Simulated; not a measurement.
Single-point calculation of CoPdO$_{2}$

CoPdO$_{2}$ (R-3m, 4 atoms in the cell), computed with DFT LDA, scalar-relativistic, plane waves, PAW, no spin polarisation.

The structure derives from an entry of the Crystallography Open Database. It belongs to a series of runs on one base structure; here: no spin polarisation.

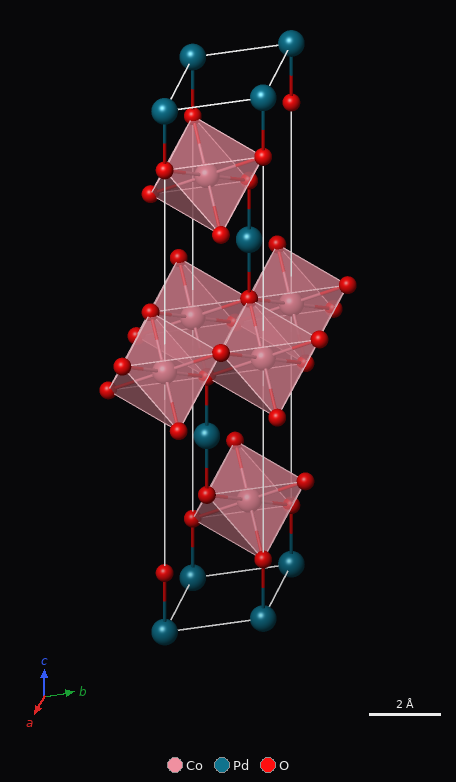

Fig. 1: The structure as given in the input (polyhedral view of the cell 3 times as large as that of the calculation, set on its symmetry axes, seen at an oblique angle; polyhedra are completed across the faces of the cell).

Input file:
```yaml
crystal:
  lattice:
    - [1.4310377022, 0.8262100026, 5.8890959949]
    - [-1.4310377022, 0.8262100026, 5.8890959949]
    - [0.0, -1.6524200052, 5.8890959949]
  atoms:
    - { symbol: Co, position: [0.5, 0.5, 0.5] }
    - { symbol: Pd, position: [0.0, 0.0, 0.0] }
    - { symbol: O, position: [0.1134107579, 0.1134107579, 0.1134107579] }
    - { symbol: O, position: [0.8865892421, 0.8865892421, 0.8865892421] }
basis:
  ecutwfc: 420
  ecutrho_ratio: 4
kpoints:
  mp_grid: { grid: [14, 14, 14] }
hamiltonian:
  xc: lda
scf:
  occupations: { method: gaussian, width: 0.05 }
output:
  forces: true
  stress: true
  eigenvalues: true
```

Launch command:
```bash
dft run input.yaml --threads 4 --pin off --max-ram 9216MiB --backend cpu --events-out ev --progress --plain --runs-dir out
```

What the program printed:
```
basis.fft_grid_basis auto: the FFT boxes are laid along the combinations [[1, 0, -1], [0, 1, -1], [0, 0, 1]] of the cell's own vectors, 2.862, 2.862 and 6.117 Å long. The dense box has 20×20×45 points. Along the cell's own vectors, as sized, it would have 45×45×45, 5.06 times as many. Of the 12 symmetry operations that the crystal satisfies within crystal.symmetry.tolerance (time reversal apart; of a slab, those that keep its plane) the dense box along the cell's own vectors carries 12, and the one as laid loses 8 of those. basis.fft_grid_basis: typed keeps the cell's own vectors: state it where this run's energies or levels are differenced outside the engine with another run's, or held beside a run that keeps those vectors.
Engine: dft, x86_64-unknown-linux-gnu
Pseudopotentials: kind: paw
Pseudopotential: Co, paw, valence charge 17, recommended cutoff 420 eV (normal), Co.paw
Pseudopotential: Pd, paw, valence charge 18, recommended cutoff 420 eV (normal), Pd.paw
Pseudopotential: O, paw, valence charge 6, recommended cutoff 420 eV (normal), O.paw
Functional definition: SPW92
  exchange = slater_x
  correlation = pw_c
Crystal: 4 atoms, lattice volume = 41.777 Å³
Basis set: ecut = 420 eV, 811 PW (Γ), FFT grids on a1−a3, a2−a3, a3
Bands: 29, of which v1, the nominal top of the filled ones, is band 24 counted from 1 (23 counted from 0)
Symmetry: 12 space group operations
Space group: R-3m (ITA 166), of the structure as read, at distance tolerance 3.5e-5 Å
k-points: 288 of 2744
Non-local potential: Co, projectors of the file, l = 0: 3, l = 1: 2, l = 2: 3, l = 3: 1
Non-local potential: Pd, projectors of the file, l = 0: 2, l = 1: 2, l = 2: 2, l = 3: 1
Non-local potential: O, projectors of the file, l = 0: 2, l = 1: 2, l = 2: 1
PAW form: soft (Blöchl's): semilocal exchange-correlation on the pseudo side does not see the compensation charge
PAW frozen core: Co, regenerated for the run's functional, and the local potential with it (the file was generated under x = pbe(κ = 0.804, μ = 0.2195149727645171), c = pbe(β = 0.06672455060314922))
PAW frozen core: Pd, regenerated for the run's functional, and the local potential with it (the file was generated under x = pbe(κ = 0.804, μ = 0.2195149727645171), c = pbe(β = 0.06672455060314922))
PAW frozen core: O, regenerated for the run's functional, and the local potential with it (the file was generated under x = pbe(κ = 0.804, μ = 0.2195149727645171), c = pbe(β = 0.06672455060314922))
PAW one-centre angular grid: Co, 590 points (default); XC on 64 Gauss nodes
PAW one-centre angular grid: Pd, 590 points (default); XC on 64 Gauss nodes
PAW one-centre angular grid: O, 110 points (default); XC on 64 Gauss nodes
Initial density: superposition of atomic densities (neutral atoms: chi_scale 0, normalization atom), corrected by the library's trained network
Initial wavefunctions: pseudopotential atomic-orbital guess
Functional: x = slater, c = lda
SCF iter   1: F=—  HF=-13016.524528 eV  |F-HF|=—  |Δ(HF+E_count)|=         —  Δρ=2.72e-2  dr2=3.39e-1  ethr=1.77e-3  ⟨swp⟩=6.2  Hψ=33617  notcnv=0
preconditioner: auto → Kerker (q_TF=auto, 2.782 Å⁻¹)  [metal: Δε(μ)=0.006 eV  Ē_g=10.342 eV  σ=0.050 eV  W_gap=0.06  n_scr=16 (ndim 8)  ℏωp=32.0 eV  f_vac=0.009  D(μ)=0.88/eV (n_scr^D=2)]
SCF iter   2: F=—  HF=-13016.482375 eV  |F-HF|=—  |Δ(HF+E_count)|=   4.22e-2  Δρ=1.29e-2  dr2=9.46e-2  ethr=7.20e-4  ⟨swp⟩=2.0  Hψ=11854  notcnv=0  defer=316
SCF iter   3: F=—  HF=-13016.471021 eV  |F-HF|=—  |Δ(HF+E_count)|=   1.14e-2  Δρ=2.09e-3  dr2=4.42e-3  ethr=2.01e-4  ⟨swp⟩=2.0  Hψ=9217  notcnv=0  defer=343
SCF iter   4: F=—  HF=-13016.470526 eV  |F-HF|=—  |Δ(HF+E_count)|=   4.94e-4  Δρ=8.12e-4  dr2=1.05e-3  ethr=9.40e-6  ⟨swp⟩=2.0  Hψ=13636  notcnv=0  defer=343
SCF iter   5: F=—  HF=-13016.470392 eV  |F-HF|=—  |Δ(HF+E_count)|=   1.34e-4  Δρ=3.78e-4  dr2=1.19e-4  ethr=2.23e-6  ⟨swp⟩=1.0  Hψ=8011  notcnv=0  defer=343
SCF iter   6: F=—  HF=-13016.470361 eV  |F-HF|=—  |Δ(HF+E_count)|=   3.18e-5  Δρ=2.17e-4  dr2=4.52e-5  ethr=2.52e-7  ⟨swp⟩=2.8  Hψ=12823  notcnv=0  defer=343
SCF iter   7: F=—  HF=-13016.470353 eV  |F-HF|=—  |Δ(HF+E_count)|=   7.19e-6  Δρ=5.39e-5  dr2=2.76e-6  ethr=9.62e-8  ⟨swp⟩=1.0  Hψ=8023  notcnv=0  defer=343
SCF iter   8: F=—  HF=-13016.470353 eV  |F-HF|=—  |Δ(HF+E_count)|=   4.49e-7  Δρ=2.41e-5  dr2=1.01e-7  ethr=5.87e-9  ⟨swp⟩=2.3  Hψ=10391  notcnv=0  defer=343
SCF iter   9: F=-13016.470353 eV  HF=-13016.470353 eV  |F-HF|=1.61e-8  |Δ(HF+E_count)|=  5.80e-10  Δρ=1.08e-5  dr2=1.84e-8  ethr=2.13e-10  ⟨swp⟩=8.1  Hψ=34116  notcnv=0
SCF 1 converged in 9 iterations: F = -13016.470353 eV  dr2 = 1.84e-8
  greatest PAW one-centre occupation: 1.001 electrons in one spin orbital (limit 2), on the Co atom at site 0 (counted from 0), in its partial waves of l = 1
```

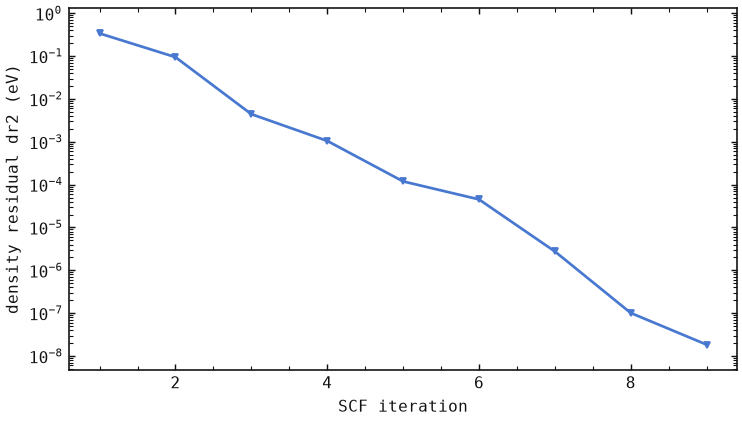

Fig. 2: Convergence of the self-consistent field: density residual dr2 against the SCF iteration. The residual falls at every step.

```
SCF converged after 9 iterations
Free energy (F): -13016.470353 eV
Harris-Foulkes:  -13016.470353 eV  (|F-HF|=1.61e-8)
Internal energy: -13016.469089 eV  (E = F + TS)
E sigma→0 (E₀):  -13016.469721 eV
Entropy (-TS):   -0.001264 eV (-0.316 meV/atom)
Fermi energy:    14.255433 eV
--- Per-component energies (eV) ---
  E_band       = -516.853358
  E_kinetic    = 1309.140124
  E_local      = -6075.455164  (includes V_loc(G=0)·N_el)
  E_nonlocal   = 782.370109
  E_hartree    = 2476.352517
  E_xc         = -467.520084
  E_vxc        = -598.788386  (∫ρ·V_xc dr)
  E_paw        = -5365.456075  (= ΣΔE_a)
  E_vpaw       = -886.824795  (= ΣTr[D̂ρ^β])
  E_aug_tail   = 0.004930  (compensation charges beyond the density's cutoff)
  E_ewald      = -5677.198272
  E_core_change = 1.292827  (= ΣΔE_core)
  E_smearing   = -0.001264  (= −TS)
  E_closure    = -0.000000  (closes the sum)
  Σ components = -13016.470353   (vs F -13016.470353, Δ=0.00e0)
--- Forces (eV/Å), atoms counted from 1 ---
  atom   1  Co    -0.00000000     0.00000000    -0.00000000
  atom   2  Pd     0.00000000     0.00000000    -0.00000000
  atom   3  O      0.00000000    -0.00000000     0.00277261
  atom   4  O     -0.00000000     0.00000000    -0.00277261
  max |Σ_I F_I| component: 4.34e-19 eV/Å
--- Stress (GPa, compression-positive) ---
      -14.106899       0.000000      -0.000000
        0.000000     -14.106899       0.000000
       -0.000000       0.000000     -14.283783
  P = ⅓ Tr σ = -14.1659 GPa (-141.659 kbar)
--- Band table (eV; the first three rows and the last of 288) ---
  k-point 0: bands = ["-80.4951", "-70.1509", "-44.2070", "-44.2070", "-44.0905", "-36.3083", "-35.6349", "-35.6349", "-6.6251", "-4.5607", "5.5635", "7.8784", "7.8784", "9.0823", "10.2340", "11.2730", "11.2730", "11.6227", "11.6227", "12.5001", "12.5001", "12.7305", "12.7305", "13.3378", "16.2316", "16.2316", "17.0094", "20.3369", "23.3829"]
  k-point 1: bands = ["-80.4948", "-70.1499", "-44.2105", "-44.2079", "-44.0900", "-36.3070", "-35.6450", "-35.6374", "-6.5644", "-4.5596", "5.6285", "7.7400", "7.9106", "9.1801", "10.3680", "10.9588", "11.0812", "11.5826", "11.7250", "12.4294", "12.5008", "12.8008", "12.8792", "13.3537", "16.0959", "16.1822", "17.0935", "20.5927", "23.5213"]
  k-point 2: bands = ["-80.4939", "-70.1470", "-44.2203", "-44.2102", "-44.0885", "-36.3036", "-35.6734", "-35.6444", "-6.3894", "-4.5582", "5.8119", "7.4411", "8.0017", "9.3440", "10.3066", "10.6961", "10.6968", "11.4830", "11.9863", "12.1937", "12.4876", "12.9305", "13.1828", "13.4055", "15.7814", "16.0538", "17.2908", "21.2508", "23.9180"]
  k-point 287: bands = ["-80.4951", "-70.1509", "-44.2070", "-44.2070", "-44.0905", "-36.3084", "-35.6349", "-35.6349", "-6.4632", "-4.8340", "6.7881", "7.9781", "7.9781", "8.3886", "9.1160", "10.6625", "10.6625", "11.6332", "11.6332", "12.6391", "12.6391", "13.3799", "13.3799", "13.7973", "15.9279", "15.9279", "18.1504", "19.2820", "23.1615"]
```

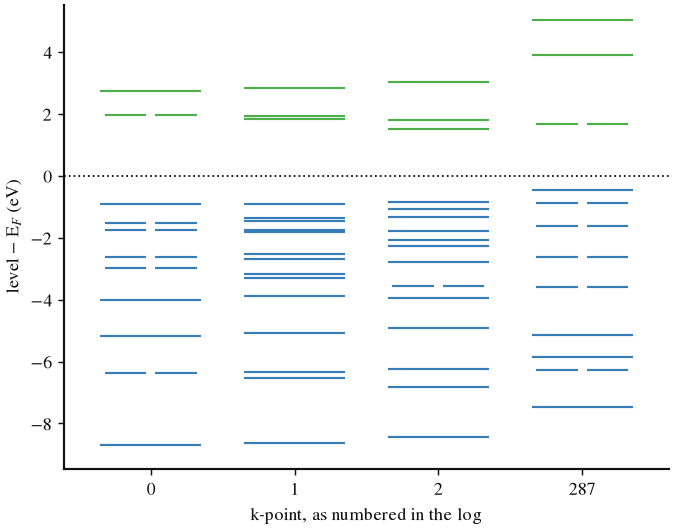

Fig. 3: Kohn–Sham levels near the Fermi level (dotted) at the few k-points that the log prints; levels within 0.02 eV of each other stand side by side. The system is metallic on the full mesh.

Results in brief:

- outcome: converged
- space group (tolerance 0.01 Å): R-3m (166)
- electrons treated: 47
- free energy: −13016.4704 eV
- Fermi energy: 14.255 eV
- gap on the k-point mesh: none (metallic)
- pressure: −14.17 GPa
- largest force (length of the vector): 0.003 eV/Å
- hardware: 4 threads of Intel Xeon @ 2.50GHz (Skylake/Cascade Lake), 12 GiB of memory available, shared host
- wall time: 7.3 s (CPU time 26 s)
- peak memory: 0.61 GiB

Remarks:

The run has no spin polarisation, so a magnetic state may lie lower. The cell is under a tension of 14.2 GPa at this level, so it is not at its equilibrium volume.
